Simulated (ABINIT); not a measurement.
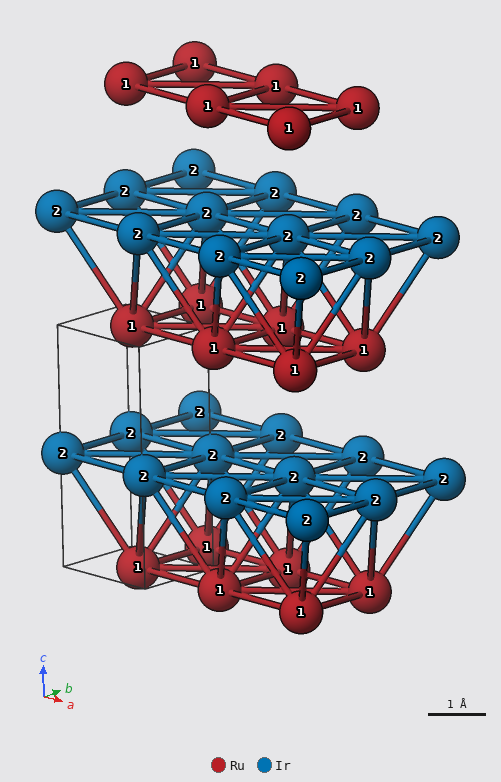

Fig. 1: The structure as given in the input (ball-and-stick view of the cell of the calculation, repeated 3 × 2 × 2, seen slightly off an axis; atoms are numbered from 1 in the order of the input). An atom can appear more than once, as a periodic image.

## IrRu: positron calculation (part 1 of 2)

- system: IrRu (P1, 2 atoms in the cell)
- method: Kohn-Sham DFT of a periodic cell, PBEsol, JTH PAW PBE v2.0, no spin polarisation (ABINIT 10.8.3)

The structure derives from a Materials Project entry.

Input file:
```
ndtset 2

pp_dirpath "./"
pseudos "Ru.GGA_PBE-JTH.xml, Ir.GGA_PBE-JTH.xml"

acell 5.1316103742 4.9961963209 8.2828522759
rprim
     0.9999763784     0.0038294422     0.0057077192
    -0.5101333046     0.8596646770    -0.0272149697
     0.0056200723    -0.0268813099     0.9996228339
ntypat 2
znucl 44 77
natom 2
typat 1 2
chkprim 0
chksymtnons 0
tolsym 1.0e-6
xred
   0.6419604700   0.3306999500   0.0283462600
   0.0247062000   0.0026333800   0.4716537400

ecut 13.0
pawecutdg 26.0

ixc -116133

nstep 80

iomode 3
prteig 0
prtebands 0
prtwf 0

kptopt1 1
ngkpt1 8 8 4
nshiftk1 1
shiftk1 0.0 0.0 0.0
nband1 20
occopt1 3
tsmear1 0.00734986
tolvrs1 1.0e-10
prtden1 1

positron2 1
ixcpositron2 11
getden2 1
kptopt2 0
nkpt2 1
kpt2 0.0 0.0 0.0
nband2 1
occopt2 2
occ2 1.0
posocc2 1.0
toldfe2 1.0e-7
nline2 10
nnsclo2 2
optforces2 0
optstress2 0
prtden2 0
```

Hardware: 1 thread of Arm Neoverse V1, 112 GiB of memory available, shared host.

Launch command:
```bash
abinit run.abi > log 2>&1
```

Output:
```
.Version 10.8.3 of ABINIT
 DATASET    1 : space group P1 (#  1); Bravais aP (primitive triclinic)
================================================================================
 Values of the parameters that define the memory need for DATASET  1.
     intxc =       0    ionmov =       0      iscf =      17    lmnmax =      18
     lnmax =       6     mgfft =      30  mpssoang =       3    mqgrid =    3001
     natom =       2  nloc_mem =       2    nspden =       1   nspinor =       1
    nsppol =       1      nsym =       1    n1xccc =       1    ntypat =       2
    occopt =       3   xclevel =       2
       mpw =         418          nfft =        9720          nkpt =         132
 PAW method is used; the additional fine FFT grid is defined by:
   mgfftf=        40    nfftf =     23040
================================================================================
================================================================================

 DATASET    2 : space group P1 (#  1); Bravais aP (primitive triclinic)
================================================================================
 Values of the parameters that define the memory need for DATASET  2.
     intxc =       0    ionmov =       0      iscf =      17    lmnmax =      18
     lnmax =       6     mgfft =      30  mpssoang =       3    mqgrid =    3001
     natom =       2  nloc_mem =       2    nspden =       1   nspinor =       1
    nsppol =       1      nsym =       1    n1xccc =       1    ntypat =       2
    occopt =       2   xclevel =       2
       mpw =         196          nfft =        9720          nkpt =           1
 PAW method is used; the additional fine FFT grid is defined by:
   mgfftf=        40    nfftf =     23040
================================================================================
================================================================================

--------------------------------------------------------------------------------
------------- Echo of variables that govern the present computation ------------
--------------------------------------------------------------------------------
 -outvars: echo values of preprocessed input variables --------
            acell      5.1316103742E+00  4.9961963209E+00  8.2828522759E+00 Bohr
              amu      1.01070000E+02  1.92220000E+02
          chkprim           0
      chksymtnons           0
             ecut      1.30000000E+01 Hartree
           getden1          0
           getden2          1
                       outvar_i_n : Printing only first  50 k-points.
              ixc     -116133
      ixcpositron1          1
      ixcpositron2         11
           jdtset        1    2
                       outvar_i_n : Printing only first  50 k-points.
           kptopt1          1
           kptopt2          0
         kptrlatt        8    0    0      0    8    0      0    0    4
          kptrlen1     3.31314091E+01
          kptrlen2     3.00000000E+01
            natom           2
            nband1         20
            nband2          1
           ndtset           2
            ngfft          18      18      30
          ngfftdg          24      24      40
             nkpt1        132
             nkpt2          1
            nline1          4
            nline2         10
           nnsclo1          0
           nnsclo2          2
            nstep          80
             nsym           1
           ntypat           2
                       prtocc : prtvol=0, do not print more k-points.
           occopt1          3
           occopt2          2
        optforces1          2
        optforces2          0
        optstress1          1
        optstress2          0
        pawecutdg      2.60000000E+01 Hartree
         positron1          0
         positron2          1
           prtden1          1
           prtden2          0
        prtebands           0
           prteig           0
            prtwf           0
            rprim      9.9997637840E-01  3.8294422000E-03  5.7077192000E-03
                      -5.1013330460E-01  8.5966467700E-01 -2.7214969700E-02
                       5.6200723000E-03 -2.6881309900E-02  9.9962283390E-01
           shiftk1     0.00000000E+00  0.00000000E+00  0.00000000E+00
           shiftk2     5.00000000E-01  5.00000000E-01  5.00000000E-01
          spgroup           1
           toldfe1     0.00000000E+00 Hartree
           toldfe2     1.00000000E-07 Hartree
           tolsym      1.00000000E-06
           tolvrs1     1.00000000E-10
           tolvrs2     0.00000000E+00
           tsmear1     7.34986000E-03 Hartree
           tsmear2     1.00000000E-02 Hartree
            typat      1  2
           useylm           1
                       outvars : Printing only first  50 k-points.
           xangst      1.2978965976E+00  7.5496541435E-01  1.1035276635E-01
                       7.5155558505E-02 -4.9329655607E-02  2.0667176709E+00
            xcart      2.4526691092E+00  1.4266778676E+00  2.0853650563E-01
                       1.4202342241E-01 -9.3219538982E-02  3.9055303775E+00
             xred      6.4196047000E-01  3.3069995000E-01  2.8346260000E-02
                       2.4706200000E-02  2.6333800000E-03  4.7165374000E-01
            znucl       44.00000   77.00000

================================================================================

 chkinp: Checking input parameters for consistency, jdtset=   1.

 chkinp: Checking input parameters for consistency, jdtset=   2.

================================================================================
== DATASET  1 ==================================================================

--- !DatasetInfo
iteration_state: {dtset: 1, }
dimensions: {natom: 2, nkpt: 132, mband: 20, nsppol: 1, nspinor: 1, nspden: 1, mpw: 418, }
cutoff_energies: {ecut:  13.0, pawecutdg:  26.0, }
electrons: {nelect:   3.10000000E+01, charge:   0.00000000E+00, occopt:   3.00000000E+00, tsmear:   7.34986000E-03, }
meta: {optdriver: 0, ionmov: 0, optcell: 0, iscf: 17, paral_kgb: 0, }
...

 Real(R)+Recip(G) space primitive vectors, cartesian coordinates (Bohr,Bohr^-1):
 R(1)=  5.1314892  0.0196512  0.0292898  G(1)=  0.1944217  0.1154354  0.0020111
 R(2)= -2.5487261  4.2950535 -0.1359713  G(2)= -0.0009260  0.2324746  0.0062568
 R(3)=  0.0465502 -0.2226539  8.2797283  G(3)= -0.0007030  0.0034094  0.1208725
 Unit cell volume ucvol=  1.8275536E+02 bohr^3
 Angles (23,13,12)=  9.30484622E+01  8.93569809E+01  1.20463180E+02 degrees

 Coarse grid specifications (used for wave-functions):

 getcut: wavevector=  0.0000  0.0000  0.0000  ngfft=  18  18  30
         ecut(hartree)=     13.000   => boxcut(ratio)=   2.16491

 Fine grid specifications (used for densities):

 getcut: wavevector=  0.0000  0.0000  0.0000  ngfft=  24  24  40
         ecut(hartree)=     26.000   => boxcut(ratio)=   2.03774

--- Pseudopotential description ------------------------------------------------
- pspini: atom type   1  psp file is ./Ru.GGA_PBE-JTH.xml
 Pseudopotential format is: paw10
 basis_size (lnmax)=  6 (lmn_size= 18), orbitals=   0   0   1   1   2   2
 Spheres core radius: rc_sph= 2.21046734
 Shapefunction is SIN type: shapef(r)=[sin(pi*r/rshp)/(pi*r/rshp)]**2
 Radius for shape functions =  2.00219127
 Compensation charge density is not taken into account in XC energy/potential

- pspini: atom type   2  psp file is ./Ir.GGA_PBE-JTH.xml
 Pseudopotential format is: paw10
 basis_size (lnmax)=  6 (lmn_size= 18), orbitals=   0   0   1   1   2   2
 Spheres core radius: rc_sph= 2.51065676
 Shapefunction is SIN type: shapef(r)=[sin(pi*r/rshp)/(pi*r/rshp)]**2
 Radius for shape functions =  2.20407242
 Compensation charge density is not taken into account in XC energy/potential

   2.08370756E+03                                ecore*ucvol(ha*bohr**3)
--------------------------------------------------------------------------------

================================================================================

--- !BeginCycle
iteration_state: {dtset: 1, }
solver: {iscf: 17, nstep: 80, nline: 4, wfoptalg: 10, }
tolerances: {tolvrs: 1.00E-10, }
...

     iter   Etot(hartree)      deltaE(h)  residm     nres2
 ETOT  1  -171.50802601539    -1.715E+02 7.090E+00 4.096E+00
 ETOT  2  -172.80048809466    -1.292E+00 3.663E-01 2.484E+00
 ETOT  3  -172.79412919898     6.359E-03 2.217E-01 2.079E+00
 ETOT  4  -172.79254935414     1.580E-03 2.973E-01 1.367E+00
 ETOT  5  -172.78757815613     4.971E-03 1.058E-01 8.238E-03
 ETOT  6  -172.78802965261    -4.515E-04 6.277E-02 2.557E-03
 ETOT  7  -172.78803231276    -2.660E-06 1.404E-02 8.395E-04
 ETOT  8  -172.78803660361    -4.291E-06 4.779E-03 1.039E-04
 ETOT  9  -172.78803638745     2.162E-07 1.109E-03 5.183E-05
 ETOT 10  -172.78803585804     5.294E-07 4.702E-04 3.443E-06
 ETOT 11  -172.78803597975    -1.217E-07 1.273E-04 9.734E-07
 ETOT 12  -172.78803597842     1.329E-09 1.260E-04 3.288E-07
 ETOT 13  -172.78803597742     1.003E-09 3.557E-05 4.535E-08
 ETOT 14  -172.78803597748    -6.028E-11 4.656E-05 1.182E-08
 ETOT 15  -172.78803597746     2.331E-11 1.057E-05 8.948E-09
 ETOT 16  -172.78803597740     6.122E-11 1.703E-05 8.737E-10
 ETOT 17  -172.78803597741    -1.063E-11 3.855E-06 2.559E-10
 ETOT 18  -172.78803597741    -1.990E-13 6.225E-06 1.740E-11

 At SCF step   18       nres2   =  1.74E-11 < tolvrs=  1.00E-10 =>converged.

 Cartesian components of stress tensor (hartree/bohr^3)
  sigma(1 1)= -2.81082747E-04  sigma(3 2)= -3.52743053E-04
  sigma(2 2)= -9.74865876E-04  sigma(3 1)=  2.10660625E-04
  sigma(3 3)= -8.01052865E-04  sigma(2 1)= -4.13600157E-05

--- !ResultsGS
iteration_state: {dtset: 1, }
comment   : Summary of ground state results
lattice_vectors:
- [  5.1314892,   0.0196512,   0.0292898, ]
- [ -2.5487261,   4.2950535,  -0.1359713, ]
- [  0.0465502,  -0.2226539,   8.2797283, ]
lattice_lengths: [   5.13161,    4.99620,    8.28285, ]
lattice_angles: [ 93.048,  89.357, 120.463, ] # degrees, (23, 13, 12)
lattice_volume:   1.8275536E+02
convergence: {deltae: -1.990E-13, res2:  1.740E-11, residm:  6.225E-06, diffor: null, }
etotal    :  -1.72788036E+02
entropy   :   0.00000000E+00
fermie    :   5.64186755E-01
cartesian_stress_tensor: # hartree/bohr^3
- [ -2.81082747E-04,  -4.13600157E-05,   2.10660625E-04, ]
- [ -4.13600157E-05,  -9.74865876E-04,  -3.52743053E-04, ]
- [  2.10660625E-04,  -3.52743053E-04,  -8.01052865E-04, ]
pressure_GPa:   2.0173E+01
xred      :
- [  6.4196E-01,   3.3070E-01,   2.8346E-02, Ru]
- [  2.4706E-02,   2.6334E-03,   4.7165E-01, Ir]
cartesian_forces: # hartree/bohr
- [  1.77738272E-02,  -1.53554432E-02,  -7.83165679E-02, ]
- [ -1.77738272E-02,   1.53554432E-02,   7.83165679E-02, ]
force_length_stats: {min:   8.17629707E-02, max:   8.17629707E-02, mean:   8.17629707E-02, }
...

 Integrated electronic density in atomic spheres:
 ------------------------------------------------
 Atom  Sphere_radius  Integrated_density
    1        2.21047         13.82979132
    2        2.51066         13.80510808

================================================================================

 ----iterations are completed or convergence reached----
```

The ABINIT run behind this (2 atoms in its input) needed 55 s of wall time on one thread of Arm Neoverse V1. The machine was shared, so the time is rough.
